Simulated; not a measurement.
# Sb_O in CaO (Fm-3m), charge −1

Wanted: the geometry of Sb_O at charge −1 in CaO (Fm-3m), and the states that it brings. We take a cell of 54 host atoms with 1 O taken out and 1 Sb put in.

Calculated with an electronic-structure code; plane-wave PAW DFT, r2SCAN; relaxation and single points of a defect supercell at fixed charge in a uniform background.

### Step 1. Set-up

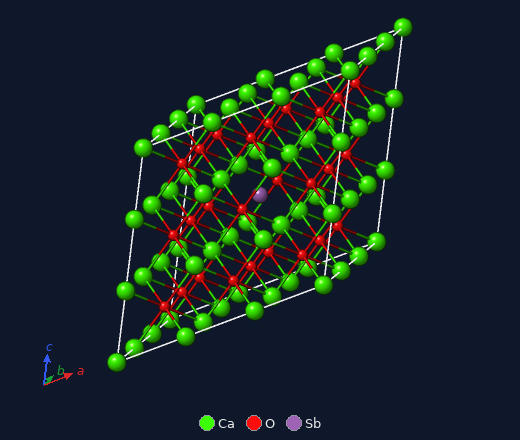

Start, viewed slightly off an axis; calcium green, oxygen red, antimony purple. Bonds to atoms that aren't drawn are left out. Some periodic images of atoms are drawn too.

The cell holds 54 atoms: 27 Ca, 26 O and 1 Sb. Cell: a = 10.173 Å, b = 10.173 Å, c = 10.173 Å, α = 60.0°, β = 60.0°, γ = 60.0°. It derives from CaO (space group Fm-3m). Nearest the centre at fractional (0.500, 0.500, 0.500): Sb28 at 0.00 Å, Ca51 at 2.40 Å, Ca47 at 2.40 Å, Ca35 at 2.40 Å, Ca45 at 2.40 Å, Ca29 at 2.40 Å, Ca33 at 2.40 Å, O22 at 3.39 Å. The cell carries charge −1.

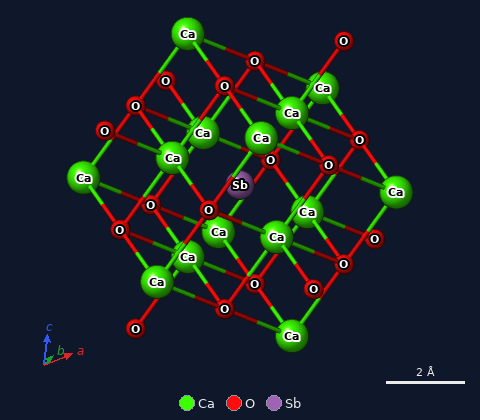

The atoms within 5 Å of the centre.

Known beforehand: the electronic dielectric constant, 3.85, and the static one, 16.67, computed on the host (DFPT, PBEsol, on the r2SCAN cell), and a cell off the functional's own equilibrium shifts the ionic part.

The cell's shortest repeat is 10.2 Å.

### Step 2. Relaxing the atoms, r2SCAN

Random displacements of about 0.05 Å break the site symmetry at the start, so that the relaxation can reach a distorted minimum if there is one. Forces are taken at one point at (¼, ¼, ¼). The cell holds 1 electron more than the neutral one, with a uniform background that keeps it neutral on the whole.

File qm1.relax/input.yaml:

```yaml
crystal:
  lattice:
    - [0.0, 7.19307716, 7.19307716]
    - [7.19307716, 0.0, 7.19307716]
    - [7.19307716, 7.19307716, 0.0]
  atoms:
    - { symbol: Ca, position: [0.0, 0.0, 0.0] }
    - { symbol: O, position: [0.16666667, 0.16666667, 0.16666667] }
    - { symbol: Ca, position: [0.0, 0.0, 0.33333333] }
    - { symbol: O, position: [0.16666667, 0.16666667, 0.5] }
    - { symbol: Ca, position: [0.0, 0.0, 0.66666667] }
    - { symbol: O, position: [0.16666667, 0.16666667, 0.83333333] }
    - { symbol: Ca, position: [0.0, 0.33333333, 0.0] }
    - { symbol: O, position: [0.16666667, 0.5, 0.16666667] }
    - { symbol: Ca, position: [0.0, 0.33333333, 0.33333333] }
    - { symbol: O, position: [0.16666667, 0.5, 0.5] }
    - { symbol: Ca, position: [0.0, 0.33333333, 0.66666667] }
    - { symbol: O, position: [0.16666667, 0.5, 0.83333333] }
    - { symbol: Ca, position: [0.0, 0.66666667, 0.0] }
    - { symbol: O, position: [0.16666667, 0.83333333, 0.16666667] }
    - { symbol: Ca, position: [0.0, 0.66666667, 0.33333333] }
    - { symbol: O, position: [0.16666667, 0.83333333, 0.5] }
    - { symbol: Ca, position: [0.0, 0.66666667, 0.66666667] }
    - { symbol: O, position: [0.16666667, 0.83333333, 0.83333333] }
    - { symbol: Ca, position: [0.33333333, 0.0, 0.0] }
    - { symbol: O, position: [0.5, 0.16666667, 0.16666667] }
    - { symbol: Ca, position: [0.33333333, 0.0, 0.33333333] }
    - { symbol: O, position: [0.5, 0.16666667, 0.5] }
    - { symbol: Ca, position: [0.33333333, 0.0, 0.66666667] }
    - { symbol: O, position: [0.5, 0.16666667, 0.83333333] }
    - { symbol: Ca, position: [0.33333333, 0.33333333, 0.0] }
    - { symbol: O, position: [0.5, 0.5, 0.16666667] }
    - { symbol: Ca, position: [0.33333333, 0.33333333, 0.33333333] }
    - { symbol: Sb, position: [0.5, 0.5, 0.5] }
    - { symbol: Ca, position: [0.33333333, 0.33333333, 0.66666667] }
    - { symbol: O, position: [0.5, 0.5, 0.83333333] }
    - { symbol: Ca, position: [0.33333333, 0.66666667, 0.0] }
    - { symbol: O, position: [0.5, 0.83333333, 0.16666667] }
    - { symbol: Ca, position: [0.33333333, 0.66666667, 0.33333333] }
    - { symbol: O, position: [0.5, 0.83333333, 0.5] }
    - { symbol: Ca, position: [0.33333333, 0.66666667, 0.66666667] }
    - { symbol: O, position: [0.5, 0.83333333, 0.83333333] }
    - { symbol: Ca, position: [0.66666667, 0.0, 0.0] }
    - { symbol: O, position: [0.83333333, 0.16666667, 0.16666667] }
    - { symbol: Ca, position: [0.66666667, 0.0, 0.33333333] }
    - { symbol: O, position: [0.83333333, 0.16666667, 0.5] }
    - { symbol: Ca, position: [0.66666667, 0.0, 0.66666667] }
    - { symbol: O, position: [0.83333333, 0.16666667, 0.83333333] }
    - { symbol: Ca, position: [0.66666667, 0.33333333, 0.0] }
    - { symbol: O, position: [0.83333333, 0.5, 0.16666667] }
    - { symbol: Ca, position: [0.66666667, 0.33333333, 0.33333333] }
    - { symbol: O, position: [0.83333333, 0.5, 0.5] }
    - { symbol: Ca, position: [0.66666667, 0.33333333, 0.66666667] }
    - { symbol: O, position: [0.83333333, 0.5, 0.83333333] }
    - { symbol: Ca, position: [0.66666667, 0.66666667, 0.0] }
    - { symbol: O, position: [0.83333333, 0.83333333, 0.16666667] }
    - { symbol: Ca, position: [0.66666667, 0.66666667, 0.33333333] }
    - { symbol: O, position: [0.83333333, 0.83333333, 0.5] }
    - { symbol: Ca, position: [0.66666667, 0.66666667, 0.66666667] }
    - { symbol: O, position: [0.83333333, 0.83333333, 0.83333333] }
  host:
    repeats: [3, 3, 3]
    atoms:
      - { symbol: Ca, position: [0.0, 0.0, 0.0] }
      - { symbol: O, position: [0.5, 0.5, 0.5] }
total_charge: -1
basis:
  ecutwfc: 500
  xc_grid: 2
hamiltonian:
  xc: r2scan
  pseudopotentials: { kind: paw, paw: { folder: soft_1 } }
kpoints:
  mp_grid: { grid: [1, 1, 1], shift: [0.25, 0.25, 0.25] }
scf:
  occupations: { method: fixed }
  max_iter: 60
output:
  forces: true
  charged_corrections:
    epsilon: 3.85
    static_epsilon: 16.67
    defect_position: [0.5, 0.5, 0.5]
relax:
  f_tol: 0.02
  max_steps: 80
  random_displacement: { amplitude: 0.05, seed: 3750 }
checkpoint:
  write: "../qm1.relax.run"
  compress: false
  write_wavefunctions: true
  write_every: 100000
```

Started as:

```bash
> dft run input.yaml --threads 4 --pin off --max-ram 15073MiB --backend cpu --events-out ev --progress --plain --runs-dir out
```

Numbers of over 12 decimals in the logs are rounded to 6 here.

Output:

```text
[... repeated set-up lines and file paths are left out, and long positions are rounded to six places ...]
Engine: dft, aarch64-unknown-linux-gnu
Pseudopotentials: kind: paw
Pseudopotential: Ca, paw, valence charge 10, recommended cutoff 500 eV (meta_gga), soft_1/Ca.paw
Pseudopotential: O, paw, valence charge 6, recommended cutoff 500 eV (meta_gga), soft_1/O.paw
Pseudopotential: Sb, paw, valence charge 15, recommended cutoff 500 eV (meta_gga), soft_1/Sb.paw
Functional definition: r2SCAN
  parameter k0 = 0.174
  parameter k1 = 0.065
  parameter a1 = 4.9479
  exchange = r2scan_x(k0 = k0, k1 = k1, a1 = a1)
  correlation = r2scan_c
Crystal: 54 atoms, lattice volume = 744.345 Å³
Basis set: ecut = 500 eV, 18883 PW (Γ), exchange–correlation on 150×150×150 points (8 copies of the dense FFT grid, shifted against one another)
Bands: 275, of which v1, the nominal top of the filled ones, is band 221 counted from 1 (220 counted from 0)
Symmetry: 1 space group operations
k-points: 1
Non-local potential: Ca, projectors of the file, l = 0: 3, l = 1: 2, l = 2: 2
Non-local potential: O, projectors of the file, l = 0: 2, l = 1: 2, l = 2: 1
Non-local potential: Sb, projectors of the file, l = 0: 2, l = 1: 2, l = 2: 2, l = 3: 1
PAW form: soft (Blöchl's): semilocal exchange-correlation on the pseudo side does not see the compensation charge
PAW frozen core: Ca, regenerated for the run's functional (the file was generated under x = pbe(κ = 0.804, μ = 0.219515), c = pbe(β = 0.066725))
PAW frozen core: O, regenerated for the run's functional (the file was generated under x = pbe(κ = 0.804, μ = 0.219515), c = pbe(β = 0.066725))
PAW frozen core: Sb, regenerated for the run's functional (the file was generated under x = pbe(κ = 0.804, μ = 0.219515), c = pbe(β = 0.066725))
PAW one-centre angular grid: Ca, 302 points (default); XC on 160 Gauss nodes
PAW one-centre angular grid: O, 302 points (default); XC on 160 Gauss nodes
PAW one-centre angular grid: Sb, 590 points (default); XC on 160 Gauss nodes
Initial density: superposition of atomic densities (chi_scale 0.1, normalization cell, long waves kept (reshape's long-wave potential 0.37 eV rms))
Initial wavefunctions: pseudopotential atomic-orbital guess
Functional: x = r2scan, c = r2scan; τ floored in thin density (d = 2e-4 eV/Å³)
SCF iter   1: F=—  HF=-70557.222661 eV  |F-HF|=—  |Δ(HF+E_count)|=         —  Δρ=9.91e-2  dr2=8.92e1  dr2_τ=1.69e0  ethr=3.10e-3  ⟨swp⟩=7.0  Hψ=1294  notcnv=0  defer=51
preconditioner: auto → Resta (q_TF=auto, 2.501 Å⁻¹)  ε∞=3.2  [insulator: Δε(μ)=1.561 eV  Ē_g=18.016 eV  n_scr=180 (ndim 8)  ℏωp=26.5 eV  f_vac=0.000  ε∞_Penn≈3.2]
SCF iter   2: F=—  HF=-70545.696799 eV  |F-HF|=—  |Δ(HF+E_count)|=    1.15e1  Δρ=4.28e-2  dr2=1.55e1  dr2_τ=2.55e0  ethr=3.10e-3  ⟨swp⟩=6.0  Hψ=575  notcnv=0  defer=51
SCF iter   3: F=—  HF=-70544.520635 eV  |F-HF|=—  |Δ(HF+E_count)|=    1.18e0  Δρ=1.85e-2  dr2=3.22e0  dr2_τ=1.84e-1  ethr=3.10e-3  ⟨swp⟩=4.0  Hψ=391  notcnv=0  defer=51
SCF iter   4: F=—  HF=-70545.346402 eV  |F-HF|=—  |Δ(HF+E_count)|=   8.26e-1  Δρ=5.52e-3  dr2=2.58e-1  dr2_τ=1.68e-2  ethr=7.28e-4  ⟨swp⟩=5.0  Hψ=615  notcnv=0  defer=51
SCF iter   5: F=—  HF=-70545.397116 eV  |F-HF|=—  |Δ(HF+E_count)|=   5.07e-2  Δρ=1.77e-3  dr2=1.90e-2  dr2_τ=2.21e-3  ethr=5.84e-5  ⟨swp⟩=5.0  Hψ=425  notcnv=0  defer=52
SCF iter   6: F=—  HF=-70545.397866 eV  |F-HF|=—  |Δ(HF+E_count)|=   7.50e-4  Δρ=8.37e-4  dr2=3.99e-3  dr2_τ=5.65e-4  ethr=4.30e-6  ⟨swp⟩=2.0  Hψ=337  notcnv=0  defer=52
SCF iter   7: F=—  HF=-70545.399228 eV  |F-HF|=—  |Δ(HF+E_count)|=   1.36e-3  Δρ=1.63e-4  dr2=1.32e-4  dr2_τ=1.92e-5  ethr=9.04e-7  ⟨swp⟩=2.0  Hψ=385  notcnv=0  defer=52
SCF iter   8: F=-70545.399322 eV  HF=-70545.399323 eV  |F-HF|=5.60e-7  |Δ(HF+E_count)|=   9.53e-5  Δρ=3.97e-5  dr2=8.86e-6  dr2_τ=1.02e-6  ethr=2.26e-9  ⟨swp⟩=4.0  Hψ=1043  notcnv=0
SCF 1 converged in 8 iterations: F = -70545.399322 eV  dr2 = 8.86e-6
  greatest PAW one-centre occupation: 0.995 electrons in one spin orbital (limit 2), on the Sb atom at site 27 (counted from 0), in its partial waves of l = 2
relax step   1: F+E_penalty+E_count = -70545.39932238 eV  Δ(F+E_penalty+E_count) = +0.000e0 eV  max|allowed force component| = 7.616e0 eV/Å  Δτ_max = 0.0000 Å  (8 SCF iters, dr2 threshold 1.00e-5 eV, accepted)
[... the SCF cycles and remarks between the steps are left out from here to the last step ...]
relax step   2: F+E_penalty+E_count = -70550.53619352 eV  Δ(F+E_penalty+E_count) = -5.137e0 eV  max|allowed force component| = 1.642e0 eV/Å  Δτ_max = 0.1949 Å  (6 SCF iters, dr2 threshold 1.00e-4 eV, accepted)
relax step   3: F+E_penalty+E_count = -70551.61799051 eV  Δ(F+E_penalty+E_count) = -1.082e0 eV  max|allowed force component| = 5.589e-1 eV/Å  Δτ_max = 0.1596 Å  (6 SCF iters, dr2 threshold 1.00e-4 eV, accepted)
relax step   4: F+E_penalty+E_count = -70551.80430376 eV  Δ(F+E_penalty+E_count) = -1.863e-1 eV  max|allowed force component| = 1.484e-1 eV/Å  Δτ_max = 0.0655 Å  (6 SCF iters, dr2 threshold 1.95e-5 eV, accepted)
relax step   5: F+E_penalty+E_count = -70551.80704312 eV  Δ(F+E_penalty+E_count) = -2.739e-3 eV  max|allowed force component| = 3.494e-2 eV/Å  Δτ_max = 0.0176 Å  (6 SCF iters, dr2 threshold 1.55e-6 eV, accepted)
SCF iter   1: F=—  HF=-70551.799416 eV  |F-HF|=—  |Δ(HF+E_count)|=         —  Δρ=4.80e-4  dr2=1.77e-3  dr2_τ=1.82e-2  ethr=3.33e-6  ⟨swp⟩=5.0  Hψ=606  notcnv=0  defer=52
SCF iter   2: F=—  HF=-70551.806759 eV  |F-HF|=—  |Δ(HF+E_count)|=   7.34e-3  Δρ=2.29e-4  dr2=3.72e-4  dr2_τ=4.25e-5  ethr=4.00e-7  ⟨swp⟩=2.0  Hψ=518  notcnv=0  defer=52
SCF iter   3: F=—  HF=-70551.806657 eV  |F-HF|=—  |Δ(HF+E_count)|=   1.02e-4  Δρ=1.22e-4  dr2=8.65e-5  dr2_τ=1.49e-5  ethr=8.42e-8  ⟨swp⟩=2.0  Hψ=416  notcnv=0  defer=51
SCF iter   4: F=—  HF=-70551.808110 eV  |F-HF|=—  |Δ(HF+E_count)|=   1.45e-3  Δρ=3.34e-5  dr2=4.40e-6  dr2_τ=1.02e-6  ethr=1.96e-8  ⟨swp⟩=2.0  Hψ=327  notcnv=0  defer=48
SCF iter   5: F=—  HF=-70551.808113 eV  |F-HF|=—  |Δ(HF+E_count)|=   2.77e-6  Δρ=9.41e-6  dr2=3.66e-7  dr2_τ=1.10e-7  ethr=9.95e-10  ⟨swp⟩=2.0  Hψ=446  notcnv=0  defer=48
SCF iter   6: F=-70551.808113 eV  HF=-70551.808113 eV  |F-HF|=1.63e-8  |Δ(HF+E_count)|=   2.73e-7  Δρ=2.77e-6  dr2=3.07e-8  dr2_τ=3.27e-9  ethr=2.26e-11  ⟨swp⟩=4.0  Hψ=877  notcnv=0
SCF 6 converged in 6 iterations: F = -70551.808113 eV  dr2 = 3.07e-8
relax step   6: F+E_penalty+E_count = -70551.80811291 eV  Δ(F+E_penalty+E_count) = -1.070e-3 eV  max|allowed force component| = 1.058e-2 eV/Å  Δτ_max = 0.0095 Å  (6 SCF iters, accepted)
NSCF: frozen V_eff on 1 k-points
the band table was solved once a step of the walk had ended and its energy, with any forces and stress, was formed, with the checks that follow a solve (1256 applications of the Hamiltonian). They found nothing against the state; [...]
iter 1 solved again at ethr=6.94e-12 eV; its pass at ethr=3.10e-3 eV (dr2=3.07e-8 eV) is discarded
SCF iter   1: F=—  HF=-70551.808113 eV  |F-HF|=—  |Δ(HF+E_count)|=         —  Δρ=2.77e-6  dr2=3.06e-8  dr2_τ=3.27e-9  ethr=6.94e-12  ⟨swp⟩=1.0  Hψ=766  notcnv=0
SCF iter   2: F=-70551.808113 eV  HF=-70551.808113 eV  |F-HF|=6.81e-9  |Δ(HF+E_count)|=   1.62e-8  Δρ=1.52e-6  dr2=9.25e-9  dr2_τ=1.50e-9  ethr=6.93e-12  ⟨swp⟩=3.0  Hψ=582  notcnv=0
SCF 7 converged in 2 iterations: F = -70551.808113 eV  dr2 = 9.25e-9
NSCF: frozen V_eff on 1 k-points
the band table was solved once a step of the walk had ended and its energy, with any forces and stress, was formed, with the checks that follow a solve (887 applications of the Hamiltonian). They found nothing against the state; [...]
SCF converged after 2 iterations
Free energy (F): -70551.808113 eV
Harris-Foulkes:  -70551.808113 eV  (|F-HF|=6.81e-9)
Internal energy: -70551.808113 eV  (E = F + TS)
E sigma→0 (E₀):  -70551.808113 eV
Fermi energy:    10.079823 eV
--- Per-component energies (eV) ---
  E_band       = -3020.185240
  E_kinetic    = 11572.048321
  E_local      = -24873.654319  (includes V_loc(G=0)·N_el)
  E_nonlocal   = 4164.722656
  E_hartree    = 8395.728374
  E_xc         = -5443.681916
  E_vxc        = -7715.058580  (∫ρ·V_xc dr)
  E_paw        = -32378.377608  (= ΣΔE_a)
  E_vpaw       = -3431.322609  (= ΣTr[D̂ρ^β])
  E_aug_tail   = 0.007025  (compensation charges beyond the density's cutoff)
  E_vtau       = 471.615350  (kinetic-family band-sum trace: ∫τ·v_τ [+ j·A + Jᵃ·Aᵃ] dr)
  E_ewald      = -31982.318263
  E_core_change = -6.282382  (= ΣΔE_core)
  E_smearing   = -0.000000  (= −TS)
  E_closure    = 0.000000  (closes the sum)
  E_deformation_potential = -19.795888  (in the stress; not in F)
  Σ components = -70551.808113   (vs F -70551.808113, Δ=0.00e0)
--- Forces (eV/Å), atoms counted from 1 ---
  atom   1  Ca    -0.00044362     0.00015701     0.00092912
  atom   2  O     -0.00086621     0.00047712     0.00105012
  [... 9 atoms left out ...]
  atom  12  O      0.00322270     0.00001066    -0.00473371
  [... 15 atoms left out ...]
  atom  28  Sb     0.00387557     0.00163692     0.00130553
  atom  29  Ca     0.00349459     0.00284014     0.00178805
  atom  30  O     -0.00047809     0.00031538     0.00402419
  [... 1 atom left out ...]
  atom  32  O     -0.00032739    -0.00523287     0.00520609
  atom  33  Ca     0.00313288     0.00452166     0.00228823
  [... 1 atom left out ...]
  atom  35  Ca    -0.00416489    -0.00394344    -0.00379533
  [... 9 atoms left out ...]
  atom  45  Ca     0.00004000     0.00472115     0.00340361
  [... 1 atom left out ...]
  atom  47  Ca    -0.00421080    -0.00483028    -0.00200752
  [... 3 atoms left out ...]
  atom  51  Ca    -0.00321372    -0.00218332    -0.00288928
  [... 3 atoms left out ...]
  max |Σ_I F_I| component: 3.02e-2 eV/Å
--- Charged-cell corrections in eV (Makov–Payne, q = -1.000 e, ε = 16.670) ---
  F (periodic)     = -70551.808113  (uncorrected; the corrections below are reported, never added to it)
  E_corr1          = +0.137647  (monopole, q²α_M/2εL)
  F Makov-Payne    = -70551.670466  (F + E_corr1; no measured alignment; for a localised charge, not one spread in a band: unchecked)
  no potential alignment in this run, which stands beside a crystal: run the host's input off dft write-host-input, and read the two finished runs by dft place-levels (neither reads a slab, a wire or a sheet, whose cell leaves a vacuum)
--- Band table (eV) ---
  k-point 0: bands = ["-31.2657", "-31.2473", "-31.2232", "-31.2197", [... 267 left out ...] "16.1248", "16.1612", "16.1613", "16.2247"]
--- Relaxed structure (6 steps of the walk, 6 accepted, 0 SCFs on fresh bases) ---
  F+E_penalty+E_count = -70551.80811291 eV   max|allowed force component| = 1.058e-2 eV/Å
  atoms:
    - { symbol: Ca, position: [0.000595, -0.000271, -0.000535] }
    - { symbol: O, position: [0.167079, 0.166142, 0.165838] }
    [... 9 atoms left out ...]
    - { symbol: O, position: [0.156979, 0.499738, 0.843093] }
    [... 15 atoms left out ...]
    - { symbol: Sb, position: [0.500587, 0.499726, 0.499455] }
    - { symbol: Ca, position: [0.315990, 0.315068, 0.684699] }
    - { symbol: O, position: [0.500488, 0.499617, 0.843152] }
    [... 1 atom left out ...]
    - { symbol: O, position: [0.500646, 0.843300, 0.155815] }
    - { symbol: Ca, position: [0.315990, 0.685038, 0.314776] }
    [... 1 atom left out ...]
    - { symbol: Ca, position: [0.315341, 0.684377, 0.684098] }
    [... 9 atoms left out ...]
    - { symbol: Ca, position: [0.685863, 0.315108, 0.314814] }
    [... 1 atom left out ...]
    - { symbol: Ca, position: [0.685236, 0.314433, 0.684110] }
    [... 3 atoms left out ...]
    - { symbol: Ca, position: [0.685244, 0.684359, 0.314183] }
    [... 3 atoms left out ...]
```

The job ended after 1.9 min (4 threads of Arm Neoverse V2, shared host; peak memory 1.9 GiB).

The steps of the relaxation:

```tsv
step	energy less that of the first step (eV)	largest force component (eV/Å)
1	0.0000	7.6161
2	-5.1369	1.6422
3	-6.2187	0.5589
4	-6.4050	0.1484
5	-6.4077	0.0349
6	-6.4088	0.0106
```

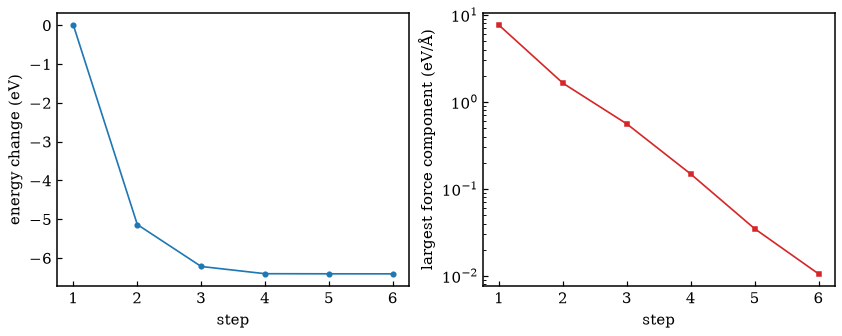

Energy and largest force along the relaxation.

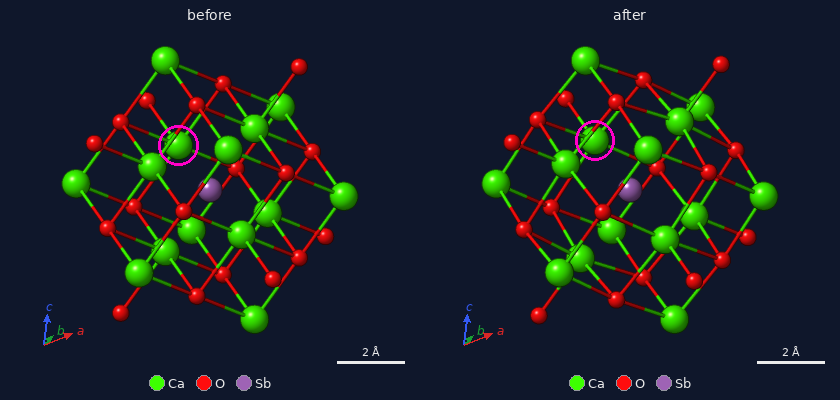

Before and after: the atoms that start within 5 Å of the centre. Ca35, which moves most, is ringed if it is among them.

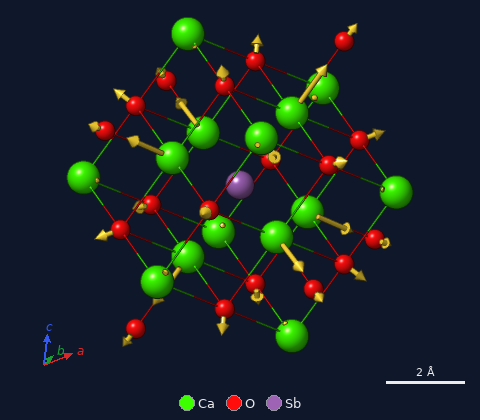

Displacements in the relaxation from the typed sites near the centre, exaggerated, the mean shift taken out; the longest in the cell stands for 0.26 Å.

The atoms that moved most (Å, from the sites as typed, ahead of the random displacement, the mean shift of all atoms taken out):

```tsv
atom	dx	dy	dz	length
Ca35	0.259	-0.004	-0.005	0.259
Ca33	0.005	-0.259	0.005	0.259
Ca29	0.004	0.005	-0.259	0.259
Ca47	-0.004	0.259	-0.005	0.259
Ca51	-0.004	-0.005	0.258	0.258
Ca45	-0.258	0.004	0.004	0.258
O12	0.074	0.000	-0.074	0.105
O16	0.074	-0.074	0.000	0.105
```

The largest force component ends at 0.0106 eV/Å, within the tolerance of 0.02 eV/Å. The energy fell by 6.41 eV, counted from the randomly displaced start.

Neighbours of Sb28 at the end:

```tsv
atom	distance (Å)
Ca29	2.656
Ca45	2.656
Ca33	2.656
Ca51	2.656
Ca35	2.656
Ca47	2.656
O22	3.495
O26	3.495
O10	3.495
O30	3.495
O46	3.495
O34	3.495
O32	3.495
O44	3.495
O40	3.495
O16	3.495
```

(Part 1 of 2 ends here.)

[Logs are printed without paths, hosts, clocks, repeated set-up lines and the standing remarks that a program may print on its own settings, such as how far it seeks lower states.]

[Hosts, paths, dates, database ids (printed as entryN), source tags and the programs' standing remarks are cut or masked in the printed files.]

[A defect's name tells the site on which it was built; relaxed atoms can leave that site.]

[For some hosts the program warned that the k-mesh of the response run may be too coarse for force constants and the static dielectric constant; such warnings are not shown here.]
